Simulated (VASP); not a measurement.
## Run report: Al$_{2}$O$_{3}$, single-point calculation

System: Al$_{2}$O$_{3}$ (P-6m2, 5 atoms in the cell).
Method: Kohn-Sham DFT of a periodic cell, LDA, VASP PAW LDA potentials, recommended, no spin polarisation (VASP 6.6.1).

The structure derives from a Materials Project entry. It belongs to a series of runs on one base structure; here: grid = ENCUT=500 k=8x8x2 ISMEAR=0 SIGMA=0.05 PREC=Accurate EDIFF=1e-07 LREAL=False ADDGRID=False LASPH=True.

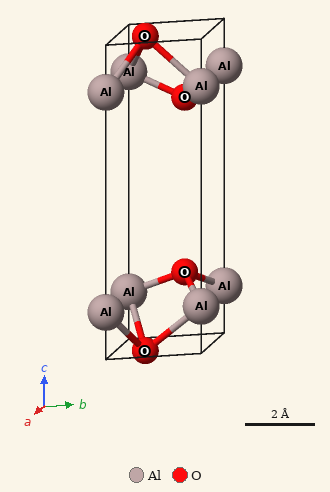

Figure 1. The input geometry (ball-and-stick view of the cell of the calculation, seen slightly off an axis). Near neighbours in the crystal (not all of them lie inside the picture): Al has 6 O at 1.80 to 2.18 Å; O has 3 Al at 1.80 Å; O has 6 Al at 2.18 Å.

INCAR:
```
ADDGRID = False
ALGO = Normal
EDIFF = 1E-7
ENCUT = 500
GGA = CA
ISIF = 2
ISMEAR = 0
LASPH = True
LCHARG = False
LREAL = False
LWAVE = False
NBANDS = 20
NELM = 100
PREC = Accurate
SIGMA = 0.05
```

KPOINTS:
```
k-points
0
Gamma
  8 8 2
```

POSCAR:
```
Al2O3
1.0
    2.8843249483      0.0000000000      0.0000000000
   -1.4421624742      2.4978986780      0.0000000000
    0.0000000000      0.0000000000      9.3367544600
Al O
2 3
Direct
    0.0000000000      0.0000000000      0.8500076700
    0.0000000000      0.0000000000      0.1499923300
    0.3333333333      0.6666666667      0.7776830800
    0.6666666667      0.3333333333      0.0000000000
    0.3333333333      0.6666666667      0.2223169200
```

Hardware: 1 thread of AMD EPYC (Zen 5), 450 GiB of memory available, shared host.

Run as:
```bash
cat potpaw_LDA.64/Al/POTCAR potpaw_LDA.64/O/POTCAR > POTCAR
mpirun -np 1 vasp_std > vasp.out
```

OSZICAR:
```
N       E                     dE             d eps       ncg     rms          rms(c)
DAV:   1     0.108794335976E+03    0.10879E+03   -0.11856E+04   800   0.104E+03
DAV:   2    -0.368573458080E+02   -0.14565E+03   -0.14139E+03   992   0.243E+02
DAV:   3    -0.446821189221E+02   -0.78248E+01   -0.77951E+01  1044   0.586E+01
DAV:   4    -0.447554207448E+02   -0.73302E-01   -0.73282E-01  1012   0.632E+00
DAV:   5    -0.447563854670E+02   -0.96472E-03   -0.96471E-03  1036   0.686E-01    0.127E+01
DAV:   6    -0.402621372811E+02    0.44942E+01   -0.14489E+01   884   0.268E+01    0.475E+00
DAV:   7    -0.401790754723E+02    0.83062E-01   -0.47679E-01   940   0.467E+00    0.246E+00
DAV:   8    -0.401089063995E+02    0.70169E-01   -0.57164E-02  1036   0.208E+00    0.887E-01
DAV:   9    -0.400925186099E+02    0.16388E-01   -0.16156E-02  1036   0.111E+00    0.165E-01
DAV:  10    -0.400924725910E+02    0.46019E-04   -0.29509E-03   972   0.356E-01    0.136E-01
DAV:  11    -0.400933530390E+02   -0.88045E-03   -0.29249E-03   956   0.515E-01    0.866E-02
DAV:  12    -0.400935431557E+02   -0.19012E-03   -0.50163E-04   932   0.151E-01    0.578E-02
DAV:  13    -0.400936685338E+02   -0.12538E-03   -0.31120E-04   928   0.124E-01    0.213E-02
DAV:  14    -0.400936735397E+02   -0.50058E-05   -0.23827E-05  1036   0.480E-02    0.644E-03
DAV:  15    -0.400936741432E+02   -0.60357E-06   -0.48612E-06   984   0.155E-02    0.250E-03
DAV:  16    -0.400936745653E+02   -0.42211E-06   -0.52631E-07   988   0.551E-03    0.655E-04
DAV:  17    -0.400936745678E+02   -0.24841E-08   -0.49605E-08   796   0.203E-03
   1 F= -.40093675E+02 E0= -.40093675E+02  d E =-.213813E-16
```

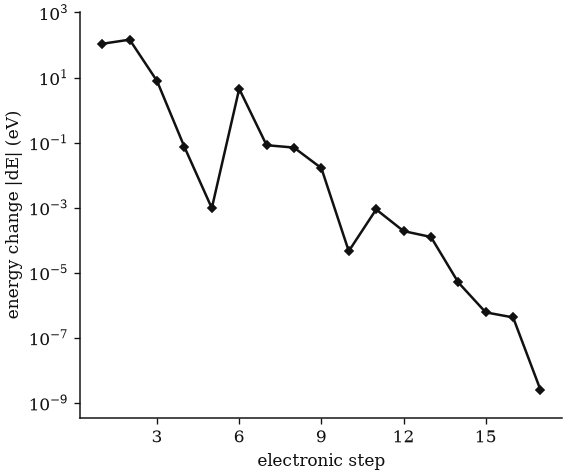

Figure 2. Convergence of the self-consistent field: energy change |dE| against the electronic step. It takes 17 electronic steps. The density is held fixed in the first few steps, and dE rises again when its update begins.

Parts of OUTCAR:
```
EDIFF = 1E-7
   ENCUT = 500
   GGA = CA
   ISIF = 2
   ISMEAR = 0
   LASPH = True
   LREAL = False
   NELM = 100
   PREC = Accurate

 Found     20 irreducible k-points:

 Following reciprocal coordinates:
            Coordinates               Weight
  0.000000  0.000000  0.000000      1.000000
  0.125000 -0.000000  0.000000      6.000000
  0.250000 -0.000000  0.000000      6.000000
  0.375000  0.000000  0.000000      6.000000
  0.500000 -0.000000  0.000000      3.000000
  0.125000  0.125000  0.000000      6.000000
   k-points           NKPTS =     20   k-points in BZ     NKDIM =     20   number of bands    NBANDS=     20
   number of dos      NEDOS =    301   number of ions     NIONS =      5
   total plane-waves  NPLWV =  40320
   dimension x,y,z NGX =    24 NGY =   24 NGZ =   70
   dimension x,y,z NGXF=    48 NGYF=   48 NGZF=  140
   ions per type =               2   3
   NGX,Y,Z   is equivalent  to a cutoff of  13.83, 13.83, 12.46 a.u.
   NGXF,Y,Z  is equivalent  to a cutoff of  27.67, 27.67, 24.93 a.u.
 SYSTEM =  unknown system
   PREC   = accura    normal or accurate (medium, high low for compatibility)
   ISTART =      0    job   : 0-new  1-cont  2-samecut
   ICHARG =      2    charge: 1-file 2-atom 10-const
   ISPIN  =      1    spin polarized calculation?
   LNONCOLLINEAR =      F non collinear calculations
   LSORBIT =      F    spin-orbit coupling
   LASPH  =      T    aspherical Exc in radial PAW
   ENCUT  =  500.0 eV  36.75 Ry    6.06 a.u.   5.26  5.26 17.02*2*pi/ulx,y,z
   NELM   =    100;   NELMIN=  2; NELMDL= -5     # of ELM steps
   EDIFF  = 0.1E-06   stopping-criterion for ELM
   LREAL  =      F    real-space projection
   EDIFFG = 0.1E-05   stopping-criterion for IOM
   NSW    =      0    number of steps for IOM
   IBRION =     -1    ionic relax: 0-MD 1-quasi-New 2-CG
   NFREE  =      0    steps in history (QN), initial steepest desc. (CG)
   ISIF   =      2    stress and relaxation
   ISYM   =      2    0-nonsym 1-usesym 2-fastsym
   POTIM  = 0.5000    time-step for ionic-motion
   TEBEG  =    0.0;   TEEND  =   0.0 temperature during run
   PSTRESS=    0.0 pullay stress
   NELECT =      24.0000    total number of electrons
   NUPDOWN=      -1.0000    fix difference up-down
   EMIN   =  10.00;   EMAX   =-10.00  energy-range for DOS
   EFERMI =   0.00;   METHOD = LEGACY
   ISMEAR =     0;   SIGMA  =   0.05  broadening in eV -4-tet -1-fermi 0-gaus
   EFERMI_NEDOS =   21; number of points for ismear=-14 and -15
   IALGO  =     38    algorithm
   IMIX   =      4    mixing-type and parameters
     AMIX     =   0.40;   BMIX     =  1.00
     AMIX_MAG =   1.60;   BMIX_MAG =  1.00
  volume/ion in A,a.u.               =      13.45        90.79
  Fermi-wavevector in a.u.,A,eV,Ry     =   1.161111  2.194181 18.343074  1.348178
  Thomas-Fermi vector in A             =   2.297686
   LORBIT       =      0    0 simple, 1 ext, 2 COOP (PROOUT), +10 PAW based schemes
   GGA     = CA    functional components
   LHFCALC =     F    Hartree Fock is set to
   AEXX    =    0.0000 exact exchange contribution
   IVDW    =     0    specifies the selected vdW correction
   LEPSILON=     F    determine dielectric tensor
   LRPA    =     F    only Hartree local field effects (RPA)
 non-spin polarized calculation
 Gauss-broadening in eV      SIGMA  =   0.05
  energy-cutoff  :      500.00
  volume of cell :       67.27
 maximum number of plane-waves:      1728
 NGX is ok and might be reduce to    24
   NGX = 11   NGY = 11   NGZ = 35

 number of electron      23.9999982 magnetization

 Free energy of the ion-electron system (eV)
  ---------------------------------------------------
  ext. energy  EPLUGINS =         0.00000000
  ---------------------------------------------------
  free energy    TOTEN  =       -40.09367457 eV

  energy without entropy =      -40.09367457  energy(sigma->0) =      -40.09367457

 E-fermi :   0.8430     XC(G=0):  -8.8993     alpha+bet :-10.6316

 val. band max:        0.5612358517   @ k =   0.1250   0.1250   0.0000
 cond. band min:       5.3045709963   @ k =   0.0000   0.0000   0.0000
 fundamental gap:      4.7433351446
 Fermi energy:         0.8430473196

 k-point     1 :       0.0000    0.0000    0.0000
  band No.  band energies     occupation
      1     -17.9009      2.00000
      2     -16.8454      2.00000
      3     -15.6104      2.00000
      4      -4.4246      2.00000
      5      -1.5473      2.00000
      6      -0.9203      2.00000
      7      -0.9203      2.00000
      8      -0.6883      2.00000
      9      -0.6883      2.00000
     10       0.0291      2.00000
     11       0.0291      2.00000
     12       0.3112      2.00000
     13       5.3046      0.00000
     14       7.9534      0.00000
     15       8.2527      0.00000
     16       9.7289      0.00000
     17      13.3365      0.00000
     18      14.6025      0.00000
     19      15.1680      0.00000
     20      15.1725      0.00000

 k-point     2 :       0.1250   -0.0000    0.0000
  band No.  band energies     occupation
      1     -17.7070      2.00000
      2     -16.6997      2.00000
      3     -15.5398      2.00000
      4      -4.3215      2.00000
      5      -2.0629      2.00000
      6      -1.4180      2.00000
      7      -1.3408      2.00000
      8      -1.1095      2.00000
      9      -0.8050      2.00000
     10      -0.3933      2.00000
     11      -0.0240      2.00000
     12       0.5259      2.00000
     13       6.1420      0.00000
     14       8.3939      0.00000
     15       8.7655      0.00000
     16      10.1960      0.00000
     17      13.0418      0.00000
     18      13.8393      0.00000
     19      13.9006      0.00000
     20      15.0224      0.00000

 k-point     3 :       0.2500   -0.0000    0.0000
  band No.  band energies     occupation
      1     -17.1752      2.00000
      2     -16.3222      2.00000
      3     -15.3901      2.00000
      4      -4.3238      2.00000
      5      -3.5188      2.00000
      6      -2.4766      2.00000
      7      -2.2610      2.00000
      8      -1.5049      2.00000
      9      -1.0714      2.00000
     10      -0.3710      2.00000
     11      -0.1856      2.00000
     12       0.4910      2.00000
     13       7.5247      0.00000
     14       9.1802      0.00000
     15       9.5756      0.00000
     16      10.8920      0.00000
     17      12.0342      0.00000
     18      13.0076      0.00000
     19      13.2482      0.00000
     20      13.8966      0.00000

 k-point     4 :       0.3750    0.0000    0.0000
  band No.  band energies     occupation
      1     -16.4789      2.00000
      2     -15.9004      2.00000
      3     -15.3338      2.00000
      4      -4.9280      2.00000
      5      -4.8897      2.00000
      6      -3.4736      2.00000
      7      -2.0633      2.00000
      8      -1.8455      2.00000
      9      -1.3190      2.00000
     10      -0.3666      2.00000
     11      -0.1187      2.00000
     12       0.0999      2.00000
     13       8.1337      0.00000
     14       9.4394      0.00000
     15       9.6187      0.00000
     16      11.2251      0.00000
     17      11.5974      0.00000
     18      13.3032      0.00000
     19      13.3745      0.00000
     20      14.4741      0.00000

 k-point     5 :       0.5000   -0.0000    0.0000
  band No.  band energies     occupation
      1     -16.0465      2.00000
      2     -15.7090      2.00000
      3     -15.4294      2.00000
      4      -5.4317      2.00000
      5      -5.2904      2.00000
      6      -3.8590      2.00000
      7      -1.9752      2.00000
      8      -1.6725      2.00000
      9      -1.4168      2.00000
     10      -0.4436      2.00000
     11      -0.2506      2.00000
     12      -0.0002      2.00000
     13       8.1944      0.00000
     14       9.1987      0.00000
     15       9.4092      0.00000
     16      11.3331      0.00000
     17      12.5229      0.00000
     18      13.2367      0.00000
     19      13.9014      0.00000
     20      14.1931      0.00000

 k-point     6 :       0.1250    0.1250    0.0000
  band No.  band energies     occupation
      1     -17.3433      2.00000
      2     -16.4372      2.00000
      3     -15.4284      2.00000
      4      -4.2505      2.00000
      5      -2.8853      2.00000
      6      -2.4196      2.00000
      7      -2.0727      2.00000
      8      -1.3240      2.00000
      9      -1.1006      2.00000
     10      -0.3633      2.00000
     11      -0.2726      2.00000
     12       0.5612      2.00000
     13       7.2615      0.00000
     14       9.0130      0.00000
     15       9.5252      0.00000
     16      10.9243      0.00000
     17      12.2320      0.00000
     18      12.9262      0.00000
     19      13.3247      0.00000
     20      14.0146      0.00000

 [... further k-points ...]

------------------------ aborting loop because EDIFF is reached ----------------------------------------

  FORCE on cell =-STRESS in cart. coord.  units (eV):
  Direction    XX          YY          ZZ          XY          YZ          ZX
  --------------------------------------------------------------------------------------
  -------------------------------------------------------------------------------------
  Total       -2.9920293     -2.9920293     -2.1187902      0.0000000      0.0000000      0.0000000
  in kB      -71.2625713    -71.2625713    -50.4642242      0.0000000      0.0000000      0.0000000
  external PRESSURE =     -64.3297889 kB  Pullay stress =       0.0000000 kB

 VOLUME and BASIS-vectors are now :
 -----------------------------------------------------------------------------
  energy-cutoff  :      500.00
  volume of cell :       67.27
      direct lattice vectors                 reciprocal lattice vectors
     2.884324948  0.000000000  0.000000000     0.346701574  0.200168247  0.000000000
    -1.442162474  2.497898678  0.000000000     0.000000000  0.400336494  0.000000000
     0.000000000  0.000000000  9.336754460     0.000000000  0.000000000  0.107103598

 POSITION                                       TOTAL-FORCE (eV/Angst)
 -----------------------------------------------------------------------------------
      0.00000      0.00000      7.93631        -0.000000      0.000000     -0.018563
      0.00000      0.00000      1.40044        -0.000000      0.000000      0.018563
     -0.00000      1.66527      7.26104         0.000000     -0.000000      0.497619
      1.44216      0.83263      0.00000        -0.000000     -0.000000      0.000000
     -0.00000      1.66527      2.07572         0.000000     -0.000000     -0.497619
 -----------------------------------------------------------------------------------
    total drift:                                0.000000     -0.000000      0.000000

  FREE ENERGIE OF THE ION-ELECTRON SYSTEM (eV)
  ---------------------------------------------------
  free  energy   TOTEN  =       -40.0936745678 eV

  energy  without entropy=      -40.0936745678  energy(sigma->0) =      -40.09367457
```

CONTCAR:
```
Al2O3
   1.00000000000000
     2.8843249483000002    0.0000000000000000    0.0000000000000000
    -1.4421624742000001    2.4978986779999999    0.0000000000000000
     0.0000000000000000    0.0000000000000000    9.3367544599999999
  Al              O
     2     3
Direct
     0.0000000000000000    0.0000000000000000    0.8500076699999966
     0.0000000000000000    0.0000000000000000    0.1499923300000034
     0.3333333332999970    0.6666666667000030    0.7776830800000027
     0.6666666667000030    0.3333333332999970    0.0000000000000000
     0.3333333332999970    0.6666666667000030    0.2223169199999973

  0.00000000E+00  0.00000000E+00  0.00000000E+00
  0.00000000E+00  0.00000000E+00  0.00000000E+00
  0.00000000E+00  0.00000000E+00  0.00000000E+00
  0.00000000E+00  0.00000000E+00  0.00000000E+00
  0.00000000E+00  0.00000000E+00  0.00000000E+00
```

Summary:

| quantity | value |
| --- | --- |
| outcome | converged |
| space group (tolerance 0.01 Å) | P-6m2 (187) |
| electrons treated | 24 |
| free energy | −40.0937 eV |
| Fermi energy | 0.843 eV |
| gap on the k-point mesh | 4.74 eV |
| pressure | −6.43 GPa |
| largest force (length of the vector) | 0.498 eV/Å |
| wall time | 17 s |
| peak memory | 0.13 GiB |

Settings chosen away from the usual ones: grid = ENCUT=500 k=8x8x2 ISMEAR=0 SIGMA=0.05 PREC=Accurate EDIFF=1e-07 LREAL=False ADDGRID=False LASPH=True. The settings depart from the standard set-up of this series, which can bear on the numbers.
